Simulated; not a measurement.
# The hydrogen interstitial H_i (8-fold void) in SiO2 (P3_221) at charge −1

Wanted: the geometry of H_i (8-fold void) at charge −1 in SiO2 (P3_221), and the states that it brings. We take a cell of 72 host atoms with 1 H put in.

Calculated with an electronic-structure code; plane-wave PAW DFT, PBEsol and r2SCAN; relaxation and single points of a defect supercell at fixed charge in a uniform background.

## Step 1: Starting point

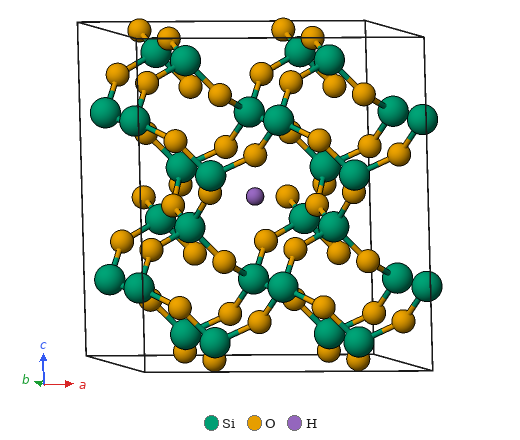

The starting structure, seen slightly off an axis (silicon teal, oxygen orange, hydrogen purple). Some periodic images of atoms are drawn too.

The cell holds 73 atoms: 24 Si, 48 O and 1 H. Its edges and angles: a = 9.896 Å, b = 9.896 Å, c = 10.882 Å, α = 90.0°, β = 90.0°, γ = 120.0°. It derives from SiO2 (space group P3_221). Nearest the centre at fractional (1.000, 0.174, 0.417): H73 at 0.00 Å, O53 at 2.28 Å, O4 at 2.28 Å, O59 at 2.28 Å, O7 at 2.28 Å, O15 at 2.39 Å, O45 at 2.39 Å, Si11 at 2.48 Å. The cell carries charge −1.

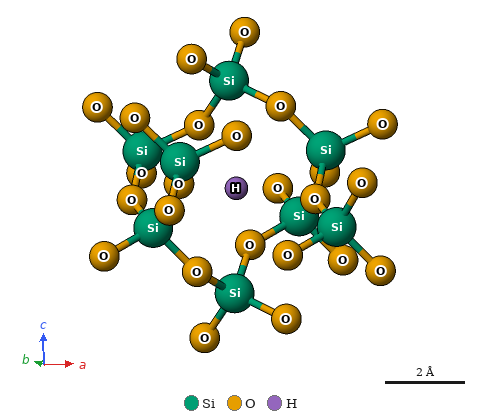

The atoms within 5 Å of the centre.

Known beforehand: the electronic dielectric constant, (2.49, 2.49, 2.52), and the static one, (4.62, 4.62, 4.85), from a response run on this crystal (DFPT, PBEsol) at that run's own cell.

The cell's shortest repeat is 9.9 Å.

## Step 2: Relaxation, PBEsol

Random displacements of about 0.05 Å break the site symmetry at the start, so that the relaxation can reach a distorted minimum if there is one. Forces are taken at one point at (¼, ¼, ¼). The cell holds 1 electron more than the neutral one, with a uniform background that keeps it neutral on the whole.

qm1.relax/input.yaml reads:

```yaml
crystal:
  lattice:
    - [9.89597334, 0.0, 0.0]
    - [-4.94798667, 8.57016431, 0.0]
    - [0.0, 0.0, 10.88247842]
  atoms:
    - { symbol: Si, position: [0.0, 0.23518716, 0.16666667] }
    - { symbol: Si, position: [0.26481284, 0.26481284, 0.0] }
    - { symbol: Si, position: [0.23518716, 0.0, 0.33333333] }
    - { symbol: O, position: [0.0728039, 0.36653248, 0.27390324] }
    - { symbol: O, position: [0.29372858, 0.4271961, 0.44056991] }
    - { symbol: O, position: [0.13346752, 0.20627142, 0.10723658] }
    - { symbol: O, position: [0.20627142, 0.13346752, 0.39276342] }
    - { symbol: O, position: [0.4271961, 0.29372858, 0.05943009] }
    - { symbol: O, position: [0.36653248, 0.0728039, 0.22609676] }
    - { symbol: Si, position: [0.0, 0.23518716, 0.66666667] }
    - { symbol: Si, position: [0.26481284, 0.26481284, 0.5] }
    - { symbol: Si, position: [0.23518716, 0.0, 0.83333333] }
    - { symbol: O, position: [0.0728039, 0.36653248, 0.77390324] }
    - { symbol: O, position: [0.29372858, 0.4271961, 0.94056991] }
    - { symbol: O, position: [0.13346752, 0.20627142, 0.60723658] }
    - { symbol: O, position: [0.20627142, 0.13346752, 0.89276342] }
    - { symbol: O, position: [0.4271961, 0.29372858, 0.55943009] }
    - { symbol: O, position: [0.36653248, 0.0728039, 0.72609676] }
    - { symbol: Si, position: [0.0, 0.73518716, 0.16666667] }
    - { symbol: Si, position: [0.26481284, 0.76481284, 0.0] }
    - { symbol: Si, position: [0.23518716, 0.5, 0.33333333] }
    - { symbol: O, position: [0.0728039, 0.86653248, 0.27390324] }
    - { symbol: O, position: [0.29372858, 0.9271961, 0.44056991] }
    - { symbol: O, position: [0.13346752, 0.70627142, 0.10723658] }
    - { symbol: O, position: [0.20627142, 0.63346752, 0.39276342] }
    - { symbol: O, position: [0.4271961, 0.79372858, 0.05943009] }
    - { symbol: O, position: [0.36653248, 0.5728039, 0.22609676] }
    - { symbol: Si, position: [0.0, 0.73518716, 0.66666667] }
    - { symbol: Si, position: [0.26481284, 0.76481284, 0.5] }
    - { symbol: Si, position: [0.23518716, 0.5, 0.83333333] }
    - { symbol: O, position: [0.0728039, 0.86653248, 0.77390324] }
    - { symbol: O, position: [0.29372858, 0.9271961, 0.94056991] }
    - { symbol: O, position: [0.13346752, 0.70627142, 0.60723658] }
    - { symbol: O, position: [0.20627142, 0.63346752, 0.89276342] }
    - { symbol: O, position: [0.4271961, 0.79372858, 0.55943009] }
    - { symbol: O, position: [0.36653248, 0.5728039, 0.72609676] }
    - { symbol: Si, position: [0.5, 0.23518716, 0.16666667] }
    - { symbol: Si, position: [0.76481284, 0.26481284, 0.0] }
    - { symbol: Si, position: [0.73518716, 0.0, 0.33333333] }
    - { symbol: O, position: [0.5728039, 0.36653248, 0.27390324] }
    - { symbol: O, position: [0.79372858, 0.4271961, 0.44056991] }
    - { symbol: O, position: [0.63346752, 0.20627142, 0.10723658] }
    - { symbol: O, position: [0.70627142, 0.13346752, 0.39276342] }
    - { symbol: O, position: [0.9271961, 0.29372858, 0.05943009] }
    - { symbol: O, position: [0.86653248, 0.0728039, 0.22609676] }
    - { symbol: Si, position: [0.5, 0.23518716, 0.66666667] }
    - { symbol: Si, position: [0.76481284, 0.26481284, 0.5] }
    - { symbol: Si, position: [0.73518716, 0.0, 0.83333333] }
    - { symbol: O, position: [0.5728039, 0.36653248, 0.77390324] }
    - { symbol: O, position: [0.79372858, 0.4271961, 0.94056991] }
    - { symbol: O, position: [0.63346752, 0.20627142, 0.60723658] }
    - { symbol: O, position: [0.70627142, 0.13346752, 0.89276342] }
    - { symbol: O, position: [0.9271961, 0.29372858, 0.55943009] }
    - { symbol: O, position: [0.86653248, 0.0728039, 0.72609676] }
    - { symbol: Si, position: [0.5, 0.73518716, 0.16666667] }
    - { symbol: Si, position: [0.76481284, 0.76481284, 0.0] }
    - { symbol: Si, position: [0.73518716, 0.5, 0.33333333] }
    - { symbol: O, position: [0.5728039, 0.86653248, 0.27390324] }
    - { symbol: O, position: [0.79372858, 0.9271961, 0.44056991] }
    - { symbol: O, position: [0.63346752, 0.70627142, 0.10723658] }
    - { symbol: O, position: [0.70627142, 0.63346752, 0.39276342] }
    - { symbol: O, position: [0.9271961, 0.79372858, 0.05943009] }
    - { symbol: O, position: [0.86653248, 0.5728039, 0.22609676] }
    - { symbol: Si, position: [0.5, 0.73518716, 0.66666667] }
    - { symbol: Si, position: [0.76481284, 0.76481284, 0.5] }
    - { symbol: Si, position: [0.73518716, 0.5, 0.83333333] }
    - { symbol: O, position: [0.5728039, 0.86653248, 0.77390324] }
    - { symbol: O, position: [0.79372858, 0.9271961, 0.94056991] }
    - { symbol: O, position: [0.63346752, 0.70627142, 0.60723658] }
    - { symbol: O, position: [0.70627142, 0.63346752, 0.89276342] }
    - { symbol: O, position: [0.9271961, 0.79372858, 0.55943009] }
    - { symbol: O, position: [0.86653248, 0.5728039, 0.72609676] }
    - { symbol: H, position: [1.0, 0.173757, 0.416667] }
  host:
    repeats: [2, 2, 2]
    atoms:
      - { symbol: Si, position: [0.0, 0.47037431, 0.33333333] }
      - { symbol: Si, position: [0.52962569, 0.52962569, 0.0] }
      # ... 7 more atoms of the perfect host
total_charge: -1
basis:
  ecutwfc: 420
  xc_grid: 2
hamiltonian:
  xc: pbesol
kpoints:
  mp_grid: { grid: [1, 1, 1], shift: [0.25, 0.25, 0.25] }
scf:
  occupations: { method: fixed }
  max_iter: 80
output:
  forces: true
  charged_corrections:
    epsilon: [2.49, 2.49, 2.52]
    static_epsilon: [4.62, 4.62, 4.85]
    defect_position: [1.0, 0.173757, 0.416667]
relax:
  f_tol: 0.02
  max_steps: 80
  random_displacement: { amplitude: 0.05, seed: 1086 }
checkpoint:
  write: "../qm1.relax.run"
  compress: false
  write_wavefunctions: true
  write_every: 100000
```

Run with:

```
$ dft run input.yaml --threads 8 --pin off --max-ram 22609MiB --backend cpu --events-out ev --progress --plain --runs-dir out
```

Numbers of over 12 decimals in the logs are rounded to 6 here.

The program printed:

```text
[... repeated set-up lines and file paths are left out, and long positions are rounded to six places ...]
Engine: dft, aarch64-unknown-linux-gnu
Pseudopotentials: kind: paw
Pseudopotential: Si, paw, valence charge 4, recommended cutoff 420 eV (normal), Si.paw
Pseudopotential: O, paw, valence charge 6, recommended cutoff 420 eV (normal), O.paw
Pseudopotential: H, paw, valence charge 1, recommended cutoff 420 eV (normal), H.paw
Functional definition: PBEsol
  exchange = pbesol_x
  correlation = pbesol_c
Crystal: 73 atoms, lattice volume = 922.944 Å³
Basis set: ecut = 420 eV, 18049 PW (Γ), exchange–correlation on 144×144×150 points (8 copies of the dense FFT grid, shifted against one another)
Bands: 266, of which v1, the nominal top of the filled ones, is band 193 counted from 1 (192 counted from 0)
Symmetry: 1 space group operations
k-points: 1
Non-local potential: Si, projectors of the file, l = 0: 2, l = 1: 2, l = 2: 2
Non-local potential: O, projectors of the file, l = 0: 2, l = 1: 2, l = 2: 1
Non-local potential: H, projectors of the file, l = 0: 2, l = 1: 1
PAW form: soft (Blöchl's): semilocal exchange-correlation on the pseudo side does not see the compensation charge
PAW frozen core: Si, regenerated for the run's functional, and the local potential with it (the file was generated under x = pbe(κ = 0.804, μ = 0.219515), c = pbe(β = 0.066725))
PAW frozen core: O, regenerated for the run's functional, and the local potential with it (the file was generated under x = pbe(κ = 0.804, μ = 0.219515), c = pbe(β = 0.066725))
PAW one-centre angular grid: Si, 110 points (default); XC on 64 Gauss nodes
PAW one-centre angular grid: O, 110 points (default); XC on 64 Gauss nodes
PAW one-centre angular grid: H, 110 points (default); XC on 64 Gauss nodes
Initial density: superposition of atomic densities (neutral atoms scaled as one to the charged cell's electrons: chi_scale 0, normalization atom), corrected by the library's trained network
Initial wavefunctions: pseudopotential atomic-orbital guess
Functional: x = pbesol(κ = 0.804, μ = 0.123457), c = pbesol(β = 0.046)
SCF iter   1: F=—  HF=-41923.249811 eV  |F-HF|=—  |Δ(HF+E_count)|=         —  Δρ=2.34e-2  dr2=7.30e0  ethr=1.77e-3  ⟨swp⟩=4.0  Hψ=967  notcnv=0  defer=70
preconditioner: auto → Resta (q_TF=auto, 2.359 Å⁻¹)  ε∞=3.1  [insulator: Δε(μ)=3.132 eV  Ē_g=16.544 eV  n_scr=212 (ndim 8)  ℏωp=24.0 eV  f_vac=0.113  ε∞_Penn≈3.1]
SCF iter   2: F=—  HF=-41921.063302 eV  |F-HF|=—  |Δ(HF+E_count)|=    2.19e0  Δρ=5.92e-3  dr2=8.39e-1  ethr=1.77e-3  ⟨swp⟩=4.0  Hψ=422  notcnv=0  defer=71
SCF iter   3: F=—  HF=-41920.930738 eV  |F-HF|=—  |Δ(HF+E_count)|=   1.33e-1  Δρ=5.91e-3  dr2=4.76e-1  ethr=2.17e-4  ⟨swp⟩=3.0  Hψ=280  notcnv=0  defer=71
SCF iter   4: F=—  HF=-41920.898242 eV  |F-HF|=—  |Δ(HF+E_count)|=   3.25e-2  Δρ=1.59e-3  dr2=4.35e-2  ethr=1.23e-4  ⟨swp⟩=2.0  Hψ=276  notcnv=0  defer=71
SCF iter   5: F=—  HF=-41920.900873 eV  |F-HF|=—  |Δ(HF+E_count)|=   2.63e-3  Δρ=1.88e-3  dr2=3.71e-2  ethr=1.13e-5  ⟨swp⟩=3.0  Hψ=356  notcnv=0  defer=71
SCF iter   6: F=—  HF=-41920.901855 eV  |F-HF|=—  |Δ(HF+E_count)|=   9.82e-4  Δρ=1.62e-3  dr2=4.90e-2  ethr=9.61e-6  ⟨swp⟩=2.0  Hψ=201  notcnv=0  defer=71
SCF iter   7: F=—  HF=-41920.897809 eV  |F-HF|=—  |Δ(HF+E_count)|=   4.05e-3  Δρ=5.04e-4  dr2=5.33e-3  ethr=9.61e-6  ⟨swp⟩=2.0  Hψ=200  notcnv=0  defer=71
SCF iter   8: F=—  HF=-41920.896298 eV  |F-HF|=—  |Δ(HF+E_count)|=   1.51e-3  Δρ=9.45e-5  dr2=1.50e-4  ethr=1.38e-6  ⟨swp⟩=2.0  Hψ=275  notcnv=0  defer=68
SCF iter   9: F=-41920.896294 eV  HF=-41920.896297 eV  |F-HF|=2.22e-6  |Δ(HF+E_count)|=   1.15e-6  Δρ=2.44e-5  dr2=5.71e-6  ethr=2.59e-9  ⟨swp⟩=4.0  Hψ=941  notcnv=0
SCF 1 converged in 9 iterations: F = -41920.896294 eV  dr2 = 5.71e-6
  greatest PAW one-centre occupation: 0.868 electrons in one spin orbital (limit 2), on the O atom at site 6 (counted from 0), in its partial waves of l = 0
relax step   1: F+E_penalty+E_count = -41920.89629437 eV  Δ(F+E_penalty+E_count) = +0.000e0 eV  max|allowed force component| = 4.553e0 eV/Å  Δτ_max = 0.0000 Å  (9 SCF iters, dr2 threshold 1.00e-5 eV, accepted)
[... the SCF cycles and remarks between the steps are left out from here to the last step ...]
relax step   2: F+E_penalty+E_count = -41923.11143812 eV  Δ(F+E_penalty+E_count) = -2.215e0 eV  max|allowed force component| = 3.099e0 eV/Å  Δτ_max = 0.1991 Å  (6 SCF iters, dr2 threshold 1.00e-4 eV, accepted)
relax step   3: F+E_penalty+E_count = -41925.08106527 eV  Δ(F+E_penalty+E_count) = -1.970e0 eV  max|allowed force component| = 1.879e0 eV/Å  Δτ_max = 0.2000 Å  (6 SCF iters, dr2 threshold 1.00e-4 eV, accepted)
relax step   4: F+E_penalty+E_count = -41925.79657539 eV  Δ(F+E_penalty+E_count) = -7.155e-1 eV  max|allowed force component| = 5.038e-1 eV/Å  Δτ_max = 0.2000 Å  (6 SCF iters, dr2 threshold 1.00e-4 eV, accepted)
relax step   5: F+E_penalty+E_count = -41925.83885927 eV  Δ(F+E_penalty+E_count) = -4.228e-2 eV  max|allowed force component| = 3.847e-1 eV/Å  Δτ_max = 0.0303 Å  (5 SCF iters, dr2 threshold 1.82e-5 eV, accepted)
relax step   6: F+E_penalty+E_count = -41926.07432810 eV  Δ(F+E_penalty+E_count) = -2.355e-1 eV  max|allowed force component| = 1.049e0 eV/Å  Δτ_max = 0.1955 Å  (7 SCF iters, dr2 threshold 1.06e-5 eV, accepted)
relax step   7: F+E_penalty+E_count = -41926.30399381 eV  Δ(F+E_penalty+E_count) = -2.297e-1 eV  max|allowed force component| = 7.998e-1 eV/Å  Δτ_max = 0.1956 Å  (5 SCF iters, dr2 threshold 1.00e-4 eV, accepted)
relax step   8: F+E_penalty+E_count = -41926.37853561 eV  Δ(F+E_penalty+E_count) = -7.454e-2 eV  max|allowed force component| = 9.795e-1 eV/Å  Δτ_max = 0.1569 Å  (6 SCF iters, dr2 threshold 1.00e-4 eV, accepted)
relax step   9: F+E_penalty+E_count = -41926.54792487 eV  Δ(F+E_penalty+E_count) = -1.694e-1 eV  max|allowed force component| = 3.876e-1 eV/Å  Δτ_max = 0.2000 Å  (6 SCF iters, dr2 threshold 1.00e-4 eV, accepted)
relax step  10: F+E_penalty+E_count = -41926.56847653 eV  Δ(F+E_penalty+E_count) = -2.055e-2 eV  max|allowed force component| = 2.380e-1 eV/Å  Δτ_max = 0.2000 Å  (6 SCF iters, dr2 threshold 2.35e-5 eV, accepted)
relax step  11: F+E_penalty+E_count = -41926.57986866 eV  Δ(F+E_penalty+E_count) = -1.139e-2 eV  max|allowed force component| = 1.327e-1 eV/Å  Δτ_max = 0.0878 Å  (6 SCF iters, dr2 threshold 8.87e-6 eV, accepted)
relax step  12: F+E_penalty+E_count = -41926.58283929 eV  Δ(F+E_penalty+E_count) = -2.971e-3 eV  max|allowed force component| = 2.632e-2 eV/Å  Δτ_max = 0.0505 Å  (5 SCF iters, dr2 threshold 5.47e-6 eV, accepted)
SCF iter   1: F=—  HF=-41926.584837 eV  |F-HF|=—  |Δ(HF+E_count)|=         —  Δρ=6.50e-4  dr2=2.31e-3  ethr=6.93e-6  ⟨swp⟩=5.0  Hψ=533  notcnv=0  defer=71
SCF iter   2: F=—  HF=-41926.584332 eV  |F-HF|=—  |Δ(HF+E_count)|=   5.05e-4  Δρ=3.50e-4  dr2=6.83e-4  ethr=5.98e-7  ⟨swp⟩=2.0  Hψ=278  notcnv=0  defer=71
SCF iter   3: F=—  HF=-41926.584160 eV  |F-HF|=—  |Δ(HF+E_count)|=   1.72e-4  Δρ=8.10e-5  dr2=4.13e-5  ethr=1.77e-7  ⟨swp⟩=2.0  Hψ=347  notcnv=0  defer=67
SCF iter   4: F=—  HF=-41926.583077 eV  |F-HF|=—  |Δ(HF+E_count)|=   1.08e-3  Δρ=2.30e-5  dr2=2.80e-6  ethr=1.07e-8  ⟨swp⟩=2.0  Hψ=385  notcnv=0  defer=67
SCF iter   5: F=—  HF=-41926.583077 eV  |F-HF|=—  |Δ(HF+E_count)|=   9.57e-7  Δρ=7.33e-6  dr2=3.86e-7  ethr=7.25e-10  ⟨swp⟩=2.0  Hψ=353  notcnv=0  defer=67
SCF iter   6: F=-41926.583077 eV  HF=-41926.583077 eV  |F-HF|=7.88e-9  |Δ(HF+E_count)|=   5.65e-8  Δρ=2.83e-6  dr2=6.16e-8  ethr=2.59e-11  ⟨swp⟩=5.0  Hψ=805  notcnv=0
SCF 13 converged in 6 iterations: F = -41926.583077 eV  dr2 = 6.16e-8
relax step  13: F+E_penalty+E_count = -41926.58307741 eV  Δ(F+E_penalty+E_count) = -2.381e-4 eV  max|allowed force component| = 1.095e-2 eV/Å  Δτ_max = 0.0136 Å  (6 SCF iters, accepted)
NSCF: frozen V_eff on 1 k-points
the band table was solved once a step of the walk had ended and its energy, with any forces and stress, was formed, with the checks that follow a solve (1413 applications of the Hamiltonian). They found nothing against the state; [...]
SCF converged after 6 iterations
Free energy (F): -41926.583077 eV
Harris-Foulkes:  -41926.583077 eV  (|F-HF|=7.88e-9)
Internal energy: -41926.583077 eV  (E = F + TS)
E sigma→0 (E₀):  -41926.583077 eV
Fermi energy:    4.469088 eV
--- Per-component energies (eV) ---
  E_band       = -1700.183330
  E_kinetic    = 9648.160999
  E_local      = -23669.901861  (includes V_loc(G=0)·N_el)
  E_nonlocal   = 2907.318456
  E_hartree    = 8461.345524
  E_xc         = -4855.059718
  E_vxc        = -5671.456362  (∫ρ·V_xc dr)
  E_paw        = -19341.969157  (= ΣΔE_a)
  E_vpaw       = -1837.111152  (= ΣTr[D̂ρ^β])
  E_aug_tail   = 0.122850  (compensation charges beyond the density's cutoff)
  E_ewald      = -15079.051446
  E_core_change = 2.451275  (= ΣΔE_core)
  E_smearing   = -0.000000  (= −TS)
  E_closure    = 0.000000  (closes the sum)
  E_deformation_potential = -11.728526  (in the stress; not in F)
  Σ components = -41926.583077   (vs F -41926.583077, Δ=0.00e0)
--- Forces (eV/Å), atoms counted from 1 ---
  atom   1  Si    -0.00199405     0.00026494    -0.00005883
  atom   2  Si     0.00060870     0.00000832     0.00137793
  [... 1 atom left out ...]
  atom   4  O     -0.00549471    -0.00161953    -0.00286308
  atom   5  O     -0.00384084    -0.00029047     0.01095055
  [... 1 atom left out ...]
  atom   7  O     -0.00191290     0.00073215     0.00554063
  [... 3 atoms left out ...]
  atom  11  Si     0.00559997     0.00374045    -0.00928695
  [... 3 atoms left out ...]
  atom  15  O     -0.00362214     0.00450452     0.00460101
  [... 23 atoms left out ...]
  atom  39  Si     0.00166009     0.00401556     0.00020771
  [... 5 atoms left out ...]
  atom  45  O     -0.00126315    -0.00042154    -0.00215259
  [... 7 atoms left out ...]
  atom  53  O      0.00954374     0.00096564    -0.00401494
  [... 5 atoms left out ...]
  atom  59  O     -0.00095154     0.00140149    -0.00257491
  [... 13 atoms left out ...]
  atom  73  H      0.00451792    -0.00148135    -0.00860213
  max |Σ_I F_I| component: 9.07e-5 eV/Å
--- Charged-cell corrections in eV (Makov–Payne, q = -1.000 e, ε = [4.620, 4.620, 4.850]) ---
  F (periodic)     = -41926.583077  (uncorrected; the corrections below are reported, never added to it)
  E_corr1          = +0.447357  (monopole, q²α_M/2ε̄L, of the cell on which ε is isotropic)
  F Makov-Payne    = -41926.135721  (F + E_corr1; no measured alignment; for a localised charge, not one spread in a band: unchecked)
  no potential alignment in this run, which stands beside a crystal: run the host's input off dft write-host-input, and read the two finished runs by dft place-levels (neither reads a slab, a wire or a sheet, whose cell leaves a vacuum)
--- Band table (eV) ---
  k-point 0: bands = ["-16.8941", "-16.7381", "-16.7223", "-16.6675", [... 258 left out ...] "14.0538", "14.0595", "14.1134", "14.1616"]
--- Relaxed structure (13 steps of the walk, 13 accepted, 0 SCFs on fresh bases) ---
  F+E_penalty+E_count = -41926.58307741 eV   max|allowed force component| = 1.095e-2 eV/Å
  atoms:
    - { symbol: Si, position: [0.002409, 0.242161, 0.165414] }
    - { symbol: Si, position: [0.265476, 0.263892, 0.002607] }
    [... 1 atom left out ...]
    - { symbol: O, position: [0.075607, 0.384974, 0.261887] }
    - { symbol: O, position: [0.306428, 0.442634, 0.433153] }
    [... 1 atom left out ...]
    - { symbol: O, position: [0.224558, 0.137255, 0.381613] }
    [... 3 atoms left out ...]
    - { symbol: Si, position: [0.222121, 0.258563, 0.487990] }
    [... 3 atoms left out ...]
    - { symbol: O, position: [0.143636, 0.222014, 0.632230] }
    [... 23 atoms left out ...]
    - { symbol: Si, position: [0.740978, 0.006548, 0.336214] }
    [... 5 atoms left out ...]
    - { symbol: O, position: [0.871064, 0.081594, 0.228555] }
    [... 7 atoms left out ...]
    - { symbol: O, position: [0.915984, 0.299570, 0.580741] }
    [... 5 atoms left out ...]
    - { symbol: O, position: [0.789543, 0.921747, 0.440150] }
    [... 13 atoms left out ...]
    - { symbol: H, position: [1.060683, 0.216923, 0.438670] }
```

Elapsed: 74 s, on 8 threads of Arm Neoverse V2, shared host; peak memory 1.6 GiB; 8.9 min of CPU time.

(Part 1 of 2 ends here.)

[Logs are printed without paths, hosts, clocks, repeated set-up lines and the standing remarks that a program may print on its own settings, such as how far it seeks lower states.]

[Hosts, paths, dates, database ids (printed as entryN), source tags and the programs' standing remarks are cut or masked in the printed files.]

[A defect's name tells the site on which it was built; relaxed atoms can leave that site.]

[For some hosts the program warned that the k-mesh of the response run may be too coarse for force constants and the static dielectric constant; such warnings are not shown here.]
